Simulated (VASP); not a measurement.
# Atomic motion in the optical modes of K₂TiF₆

K₂TiF₆ (space group P3̄m1, No. 164); a = 5.551 Å and c = 4.439 Å. The arrows show how the atoms move in two of the vibrations at the zone centre; half a period later all arrows turn round. Modes computed with LDA in VASP (6 × 6 × 6 k-points), at the computed lattice constants.

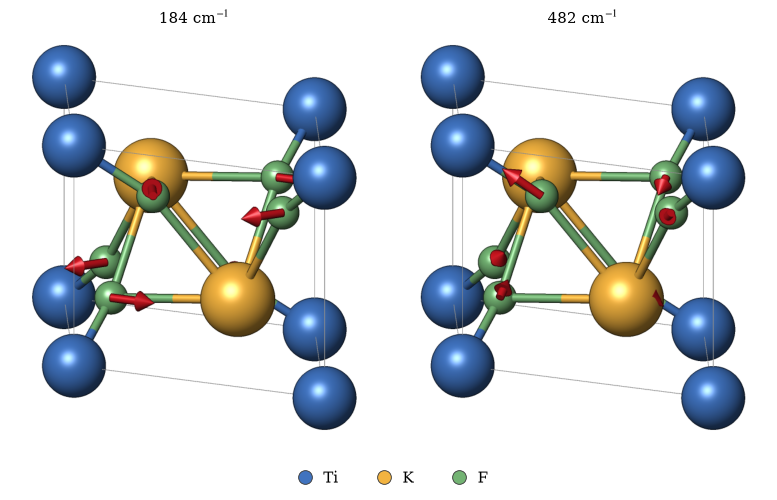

The mode at 184 cm⁻¹: the Ti atom and the K atoms stay at rest and the F atoms move. The mode at 482 cm⁻¹ is twofold, so the motion can also point elsewhere; in it only F atoms move.

Run time: 3.9 min on 16 MPI ranks of Intel Xeon 6975P-C (Granite Rapids), shared host (VASP, finite displacements, LDA, K2TiF6, 9 atoms, k-mesh 6×6×6, cutoff 520 eV).
